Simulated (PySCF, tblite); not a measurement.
# CH₂O: fragmentation of the cation

Wanted: fragmentation of the cation for CH₂O (`C=O`).

Programs: tblite 0.8.0 and PySCF 2.14.0, with routines of our own; each step states its level. All values are computed. Atoms count from 0.

**What was measured.**

Formaldehyde is a planar molecule in its electronic ground state, X̃ ¹A₁. The ground-state rotational constants from earlier work, based on microwave frequencies and combination differences, are A″ = 281970.572 ± 0.024 MHz, B″ = 38836.0455 ± 0.0013 MHz and C″ = 34002.2034 ± 0.0012 MHz, as quoted in [1]. A fit to the Doppler-limited ultraviolet 2₀¹4₀³ band of the vapour at 293 K and 50 Pa gives 281970.85 ± 0.27, 38836.53 ± 0.27 and 34002.67 ± 0.16 MHz [1]. The two sets differ by less than 0.5 MHz, though for C″ this is about three times the fit uncertainty; the earlier set is the more precise. All these constants include zero-point motion. Those of the equilibrium structure are higher, by roughly 1 % for A and less for B and C.

The near-ultraviolet absorption leads to the Ã ¹A₂ state, which is pyramidal at equilibrium. Laser absorption at 293 K places the origin of the 2₀¹4₀³ band at 30340.08 cm⁻¹ and that of the 2₀²4₀¹ band at 919120592 ± 48 MHz, where the uncertainty is that of the fit only and the absolute accuracy is about 600 MHz [1]. Both upper levels carry quanta of C=O stretching and out-of-plane bending, so neither origin is a vertical or a 0–0 excitation energy. The upper-state constants A′, B′ and C′ are 246402.8 ± 4.0, 33158.0 ± 1.9 and 30268.8 ± 2.3 MHz for the level 2¹4³, and 259111.6 ± 4.3, 32952.3 ± 3.3 and 29764.4 ± 3.9 MHz for 2²4¹ [1]. Data at the high-wavenumber end were excluded from the 2₀¹4₀³ fit because line positions there were strongly perturbed [1].

Dual-comb spectroscopy of the vapour, at a resolution of 50 GHz, identified individual rovibronic transitions at 873.8, 874.6 and 875.4 THz (each ± 0.1 THz) in the 4₀³ band, and at 884.5 ± 0.2, 885.3 ± 0.2 and 886.2 ± 0.1 THz in the 2₀¹4₀¹ band [2]. These are not band maxima.

Photoionization of the gas, made by pyrolysis of paraformaldehyde, gives an appearance energy of 10.88 ± 0.04 eV for H₂CO⁺, from a linear extrapolation at threshold [3]. The source finds it in excellent agreement with the literature ionization energy [3].

The vibrational frequencies come from molecules in cold solids. In an argon matrix at 11 K, formaldehyde from irradiated methanol ice has its C=O stretch at 1742.1 cm⁻¹ and its CH₂ scissoring mode at 1499.1 cm⁻¹ [5]. Formaldehyde ice at 15 K absorbs near 1727 cm⁻¹ and at 1499 and 1253 cm⁻¹ [4]; the last band is probably the CH₂ rock. Formaldehyde formed from OCS and hydrogen atoms on amorphous water ice at 10 K has bands at 1720 and 1500 cm⁻¹ [6]. The C=O stretch is thus 15 to 22 cm⁻¹ lower in the ices than in argon, presumably through stronger intermolecular interactions, while the scissoring mode hardly moves. For the C=O stretch, the argon value is the closest of these to the free molecule. Harmonic frequencies for both modes lie higher than the observed fundamentals, by roughly 30 cm⁻¹, because of anharmonicity.

Sources

[1] "Spectroscopy of formaldehyde in the 30140-30790cm^-1 range" (2008, arXiv:0804.0207)
[2] "Broadband near-ultraviolet dual comb spectroscopy" (2023, arXiv:2312.07038)
[3] "Experimental Characterization of the Isomer-Selective Generation of the Astrochemically Relevant Hydroxymethylene Radical Cation (HCOH•+/DCOH•+)" (2024, doi:10.1021/acs.jpclett.4c02374)
[4] "H-atom addition and abstraction reactions in mixed CO, H2CO and CH3OH ices: an extended view on complex organic molecule formation" (2016, arXiv:1606.01049)
[5] "VIZSLA -- Versatile Ice Zigzag Sublimation Setup for Laboratory Astrochemistry" (2021, arXiv:2107.00445)
[6] "Successive H-atom addition to solid OCS on compact amorphous solid water" (2021, arXiv:2109.02296)

The values used for the comparison:

From NIST CCCBDB values in ase.data.cccbdb_ip, for the gas of CH2O: ionisation energy 10.88 eV (vertical); ionisation energy 10.88 eV (adiabatic).

The results are compared with them further down.

### Step 1. The system as given

4 atoms, charge 0, multiplicity 1; geometry from: start built from the parent or by distance geometry.

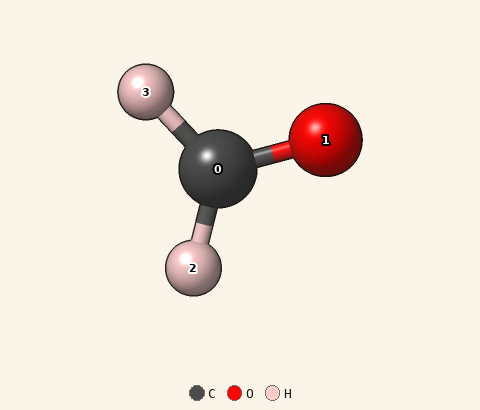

The starting geometry (carbon dark grey, oxygen red, hydrogen pink).

### Step 2. Relaxing the molecule with GFN2-xTB

Job settings and geometry (Å):

```
{"job": {"kind": "relax", "xc": "GFN2-xTB", "basis": "xTB"}, "charge": 0, "multiplicity": 1}
C     -0.027400    -0.001100    -0.005100
O      1.128500    -0.201000    -0.027100
H     -0.704400    -0.842600     0.004200
H     -0.376200     1.054300    -0.017700
```

On the command line:

```sh
$ OMP_NUM_THREADS=1 python redox_run.py task.json out
```

This one command runs all jobs of the session in turn.

The log of the run:

```text
step      E/eV     max force
  0    -195.17246    2.391
  1    -195.18823    2.661
  2    -195.23138    0.739
  3    -195.24575    0.453
  4    -195.25536    0.379
  5    -195.25864    0.176
  6    -195.25927    0.037
  7    -195.25932    0.016
  8    -195.25933    0.007
```

The steps of the relaxation:

```tsv
step	energy from step 0 (eV)	largest force (eV/Å)
0	0.0000	2.3911
1	-0.0158	2.6605
2	-0.0589	0.7392
3	-0.0733	0.4528
4	-0.0829	0.3791
5	-0.0862	0.1760
6	-0.0868	0.0367
7	-0.0869	0.0156
8	-0.0869	0.0073
```

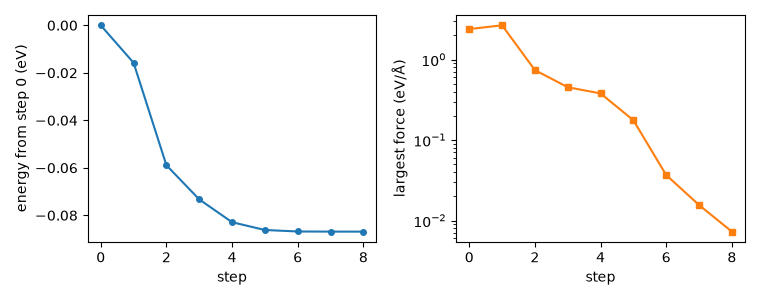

Energy and largest force along the relaxation.

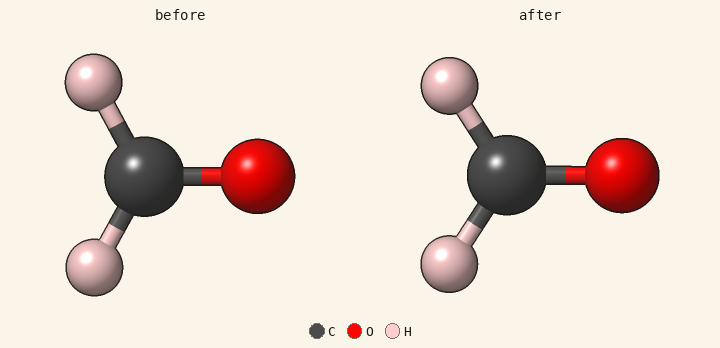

The geometry before (left) and after (right).

Close pairs (by a distance rule), those that changed most:

```tsv
bond	before (Å)	after (Å)	change (Å)
C0–H2	1.080	1.103	+0.023
C0–O1	1.173	1.192	+0.019
C0–H3	1.112	1.103	-0.009
```

The end geometry stands in the next job.

### Step 3. Harmonic vibrations with GFN2-xTB

Job settings and geometry (Å):

```
{"job": {"kind": "ir", "xc": "GFN2-xTB", "basis": "xTB"}, "charge": 0, "multiplicity": 1}
C      0.005858     0.002145    -0.011787
O      1.179408    -0.206929    -0.025710
H     -0.745346    -0.805486     0.006485
H     -0.419451     1.019816    -0.014696
```

The log of the run:

```text
mode    cm-1     km/mol
  1    1085.6      1.34
  2    1203.0     26.15
  3    1489.1      0.04
  4    1806.5    150.88
  5    2793.0    117.81
  6    2839.1     71.27
ZPE 67.088  H(298)-E 77.134  G(298)-E 11.967 kJ/mol  S 218.57 J/(mol K)
```

The strongest bands and the atoms that carry them (share of the mass-weighted mode):

```tsv
cm⁻¹	km/mol	atoms
1086	1.3	H2 35 %, H3 35 %, C0 27 %
1203	26.1	H2 36 %, H3 35 %, C0 22 %
1806	150.9	C0 56 %, O1 42 %
2793	117.8	H2 47 %, H3 44 %
2839	71.3	H3 50 %, H2 47 %
```

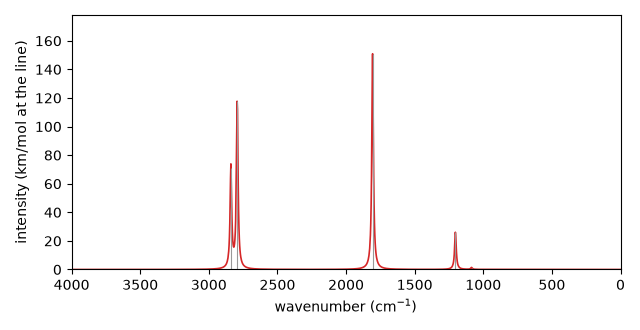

The infrared spectrum from these modes, unscaled. Lines are broadened to a width of 14 cm⁻¹ (Lorentzian).

### Step 4. Relaxing the molecule at PBE0-D3(BJ)/def2-SVP

Job settings and geometry (Å):

```
{"job": {"xc": "PBE0", "basis": "def2-SVP", "d3": "d3bj", "grid": 1, "kind": "geom"}, "charge": 0, "multiplicity": 1}
C      0.005858     0.002145    -0.011787
O      1.179408    -0.206929    -0.025710
H     -0.745346    -0.805486     0.006485
H     -0.419451     1.019816    -0.014696
```

The log of the run:

```text
step   0  E = -114.28435512  max force = 0.010444
step   1  E = -114.28473951  max force = 0.000785
step   2  E = -114.28474175  max force = 0.000076
optimisation converged
```

Run time: 1.1 s. Hardware: 1 thread of Arm Neoverse V1, shared host.

Relaxation path:

```tsv
step	energy from step 0 (eV)	largest force component (eV/Å)
0	0.0000	0.5371
1	-0.0105	0.0404
2	-0.0105	0.0039
```

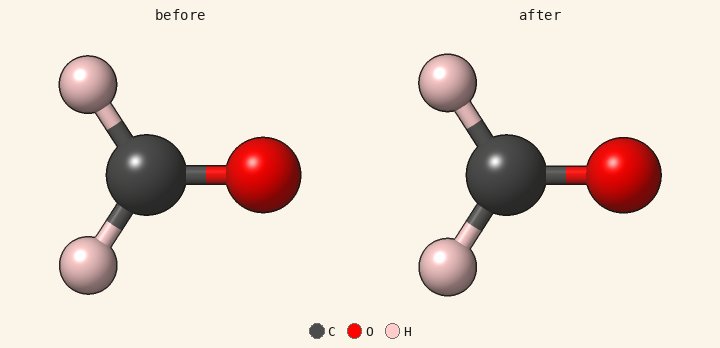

Before and after, at one scale.

Distances of close pairs at the start and the end, largest changes first:

```tsv
bond	before (Å)	after (Å)	change (Å)
C0–H3	1.103	1.120	+0.017
C0–H2	1.103	1.120	+0.017
C0–O1	1.192	1.196	+0.004
```

The next job starts from the end point, and lists it.

```tsv
at the end point	value
point group (found at 0.08 Å tolerance)	C2v
rotational constants (GHz, main isotopes)	281.0, 39.130, 34.348
dipole moment (D)	2.18
```

### Step 5. Harmonic vibrations (CH₂O): PBE0-D3(BJ)/def2-SVP

Job settings and geometry (Å):

```
{"job": {"xc": "PBE0", "basis": "def2-SVP", "d3": "d3bj", "grid": 2, "kind": "hessian"}, "charge": 0, "multiplicity": 1}
C      0.007208     0.002268    -0.011334
O      1.184402    -0.209219    -0.026818
H     -0.751834    -0.821009     0.007494
H     -0.418274     1.038252    -0.014582
```

The log of the run:

```text
coarse grid: 3416 points
cycle   1  E = -114.1583356934  dE =  2.013e-01  |g| = 7.062e-01  |ddm| = 1.961e+00
cycle   2  E = -113.7741459167  dE =  3.842e-01  |g| = 1.544e+00  |ddm| = 1.757e+00
cycle   3  E = -114.2626593303  dE = -4.885e-01  |g| = 3.223e-02  |ddm| = 1.285e+00
cycle   4  E = -114.2628452370  dE = -1.859e-04  |g| = 2.162e-02  |ddm| = 5.284e-02
cycle   5  E = -114.2629528674  dE = -1.076e-04  |g| = 5.426e-03  |ddm| = 1.868e-02
cycle   6  E = -114.2629587487  dE = -5.881e-06  |g| = 1.263e-03  |ddm| = 4.981e-03
final grid: 33160 points
cycle   7  E = -114.2847293768  dE =  9.779e-06  |g| = 1.039e-02  |ddm| = 1.150e-02
cycle   8  E = -114.2846640073  dE =  6.537e-05  |g| = 2.106e-02  |ddm| = 1.952e-02
cycle   9  E = -114.2847502060  dE = -8.620e-05  |g| = 4.166e-04  |ddm| = 1.356e-02
cycle  10  E = -114.2847502494  dE = -4.341e-08  |g| = 4.419e-05  |ddm| = 4.436e-04
cycle  11  E = -114.2847502499  dE = -4.988e-10  |g| = 7.886e-06  |ddm| = 4.651e-05
cycle  12  E = -114.2847502499  dE = -1.501e-11  |g| = 2.831e-07  |ddm| = 9.140e-06
converged SCF energy = -114.2847502499

mode    cm-1
  1    1200.8
  2    1269.6
  3    1533.4
  4    1896.9
  5    2901.1
  6    2967.3
ZPE 70.395  H(298)-E 80.402  G(298)-E 15.213 kJ/mol  S 218.64 J/(mol K)
```

Run time: 3.8 s. Hardware: 1 thread of Arm Neoverse V1, shared host.

Zero-point energy 70.39 kJ/mol (xTB gave 67.09).

### Step 6. Relaxing the molecule with GFN2-xTB

This step treats CH2O+ (doublet), labelled `C=[O+]` (the label fixes atoms and charge, not where charge and spin sit).

Job settings and geometry (Å):

```
{"job": {"kind": "relax", "xc": "GFN2-xTB", "basis": "xTB"}, "charge": 1, "multiplicity": 2}
C      0.023500    -0.003800    -0.016600
O      1.173700    -0.200600    -0.049800
H     -0.734400    -0.828600     0.010700
H     -0.420800     1.052900    -0.035200
```

The log of the run:

```text
step      E/eV     max force
  0    -179.43902    1.953
  1    -179.41449    3.529
  2    -179.46431    0.352
  3    -179.46970    0.315
  4    -179.48680    0.234
  5    -179.48803    0.146
  6    -179.48869    0.038
  7    -179.48872    0.028
  8    -179.48874    0.008
```

Step by step: (the energy doesn't fall at every step)

```tsv
step	energy from step 0 (eV)	largest force (eV/Å)
0	0.0000	1.9533
1	0.0245	3.5287
2	-0.0253	0.3525
3	-0.0307	0.3155
4	-0.0478	0.2335
5	-0.0490	0.1465
6	-0.0497	0.0385
7	-0.0497	0.0280
8	-0.0497	0.0081
```

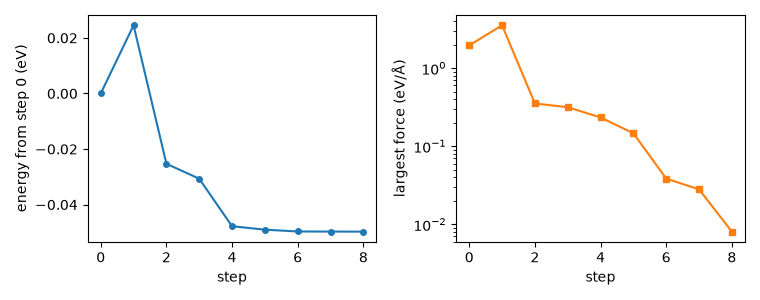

Energy and force, step by step.

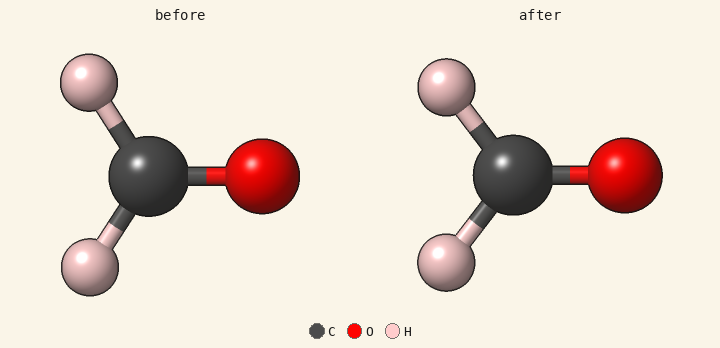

The geometry before (left) and after (right).

Close pairs (by a distance rule), those that changed most:

```tsv
bond	before (Å)	after (Å)	change (Å)
C0–O1	1.167	1.150	-0.018
C0–H2	1.120	1.138	+0.018
C0–H3	1.146	1.138	-0.009
```

The final coordinates are the input of the step that follows.

### Step 7. Harmonic vibrations with GFN2-xTB

Job settings and geometry (Å):

```
{"job": {"kind": "ir", "xc": "GFN2-xTB", "basis": "xTB"}, "charge": 1, "multiplicity": 2}
C      0.066878    -0.004961    -0.024270
O      1.199380    -0.200884    -0.048051
H     -0.766523    -0.779071     0.012516
H     -0.457765     1.004753    -0.031144
```

The log of the run:

```text
mode    cm-1     km/mol
  1     814.9     42.80
  2     968.8    120.25
  3    1158.2    134.08
  4    1990.9     45.10
  5    2369.1    267.51
  6    2534.5     69.64
ZPE 58.835  H(298)-E 69.109  G(298)-E 2.067 kJ/mol  S 224.86 J/(mol K)
```

The strongest bands and the atoms that carry them (share of the mass-weighted mode):

```tsv
cm⁻¹	km/mol	atoms
815	42.8	H3 33 %, H2 33 %, C0 25 %
969	120.2	H2 34 %, H3 34 %, C0 29 %
1158	134.1	H2 48 %, H3 48 %
1991	45.1	C0 49 %, O1 44 %
2369	267.5	H2 47 %, H3 46 %
2534	69.6	H3 46 %, H2 45 %
```

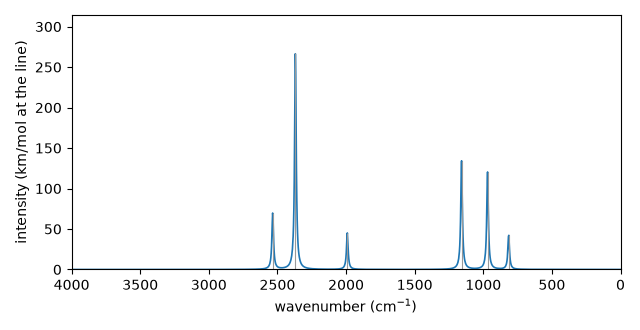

The infrared spectrum from these modes, unscaled. Lines are broadened to a width of 14 cm⁻¹ (Lorentzian).

### Step 8. Relaxing the molecule at PBE0-D3(BJ)/def2-SVP

This step treats CH₂O+ (doublet), labelled `C=[O+]` (the label fixes atoms and charge, not where charge and spin sit).

Job settings and geometry (Å):

```
{"job": {"xc": "PBE0", "basis": "def2-SVP", "d3": "d3bj", "grid": 1, "kind": "geom"}, "charge": 1, "multiplicity": 2}
C      0.066878    -0.004961    -0.024270
O      1.199380    -0.200884    -0.048051
H     -0.766523    -0.779071     0.012516
H     -0.457765     1.004753    -0.031144
```

The log of the run:

```text
step   0  E = -113.88731543  max force = 0.064215
step   1  E = -113.89201049  max force = 0.012466
step   2  E = -113.89210289  max force = 0.001181
step   3  E = -113.89210560  max force = 0.000034
optimisation converged
```

Run time: 1.8 s. Hardware: 1 thread of Arm Neoverse V1, shared host.

Along the way:

```tsv
step	energy from step 0 (eV)	largest force component (eV/Å)
0	0.0000	3.3021
1	-0.1278	0.6410
2	-0.1303	0.0607
3	-0.1303	0.0017
```

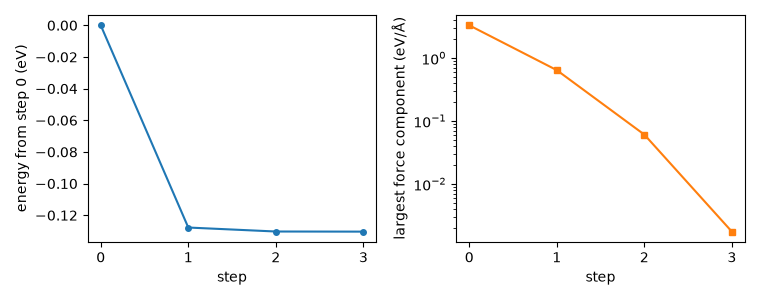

Energy and force, step by step.

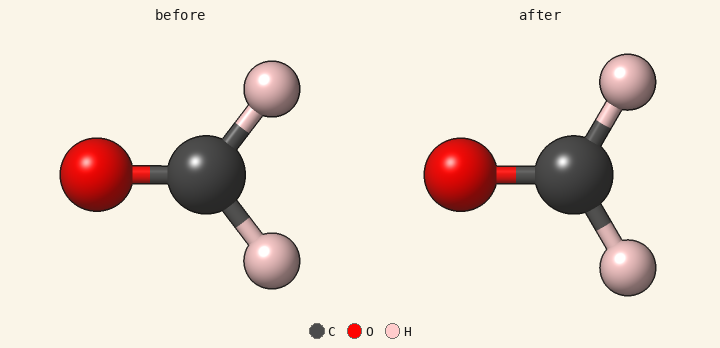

The geometry before (left) and after (right).

Distances of close pairs at the start and the end, largest changes first:

```tsv
bond	before (Å)	after (Å)	change (Å)
C0–O1	1.150	1.186	+0.037
C0–H2	1.138	1.131	-0.007
C0–H3	1.138	1.131	-0.007
```

The end geometry stands in the next job.

```tsv
at the end point	value
point group (found at 0.08 Å tolerance)	C2v
rotational constants (GHz, main isotopes)	262.0, 40.219, 34.867
⟨S²⟩	0.759
```

### Step 9. Harmonic vibrations (CH₂O+ (doublet), C=[O+]): PBE0-D3(BJ)/def2-SVP

Job settings and geometry (Å):

```
{"job": {"xc": "PBE0", "basis": "def2-SVP", "d3": "d3bj", "grid": 2, "kind": "hessian"}, "charge": 1, "multiplicity": 2}
C     -0.001060     0.007992    -0.022282
O      1.167721    -0.193709    -0.047972
H     -0.725977    -0.859359     0.013770
H     -0.394468     1.068227    -0.034062
```

The log of the run:

```text
coarse grid: 3416 points
cycle   1  E = -113.7825166976  dE =  5.877e-01  |g| = 3.862e-01  |ddm| = 1.392e+00
cycle   2  E = -113.5375670596  dE =  2.449e-01  |g| = 8.904e-01  |ddm| = 7.697e-01
cycle   3  E = -113.8673093772  dE = -3.297e-01  |g| = 5.425e-02  |ddm| = 5.136e-01
cycle   4  E = -113.8691467644  dE = -1.837e-03  |g| = 3.204e-02  |ddm| = 6.679e-02
cycle   5  E = -113.8697699377  dE = -6.232e-04  |g| = 6.327e-03  |ddm| = 3.072e-02
cycle   6  E = -113.8698627707  dE = -9.283e-05  |g| = 2.274e-03  |ddm| = 1.538e-02
cycle   7  E = -113.8698748845  dE = -1.211e-05  |g| = 7.699e-04  |ddm| = 5.879e-03
cycle   8  E = -113.8698769240  dE = -2.039e-06  |g| = 2.191e-04  |ddm| = 2.680e-03
final grid: 33160 points
cycle   9  E = -113.8920998394  dE =  1.506e-06  |g| = 5.168e-03  |ddm| = 6.858e-03
cycle  10  E = -113.8920654949  dE =  3.434e-05  |g| = 1.060e-02  |ddm| = 8.982e-03
cycle  11  E = -113.8921107629  dE = -4.527e-05  |g| = 2.006e-04  |ddm| = 6.102e-03
cycle  12  E = -113.8921108141  dE = -5.127e-08  |g| = 1.182e-04  |ddm| = 2.891e-04
cycle  13  E = -113.8921108416  dE = -2.744e-08  |g| = 4.491e-05  |ddm| = 2.577e-04
cycle  14  E = -113.8921108469  dE = -5.296e-09  |g| = 1.472e-05  |ddm| = 1.396e-04
cycle  15  E = -113.8921108473  dE = -4.641e-10  |g| = 2.701e-06  |ddm| = 4.290e-05
cycle  16  E = -113.8921108474  dE = -1.839e-11  |g| = 6.253e-07  |ddm| = 8.878e-06
converged SCF energy = -113.8921108474

mode    cm-1
  1     835.0
  2    1056.6
  3    1219.6
  4    1770.8
  5    2793.5
  6    2899.5
ZPE 63.253  H(298)-E 73.472  G(298)-E 6.265 kJ/mol  S 225.41 J/(mol K)
```

Run time: 7.3 s. Hardware: 1 thread of Arm Neoverse V1, shared host; peak memory 0.52 GiB.

Zero-point energy 63.25 kJ/mol (xTB gave 58.84).

(Continued in part 2 of 4.)
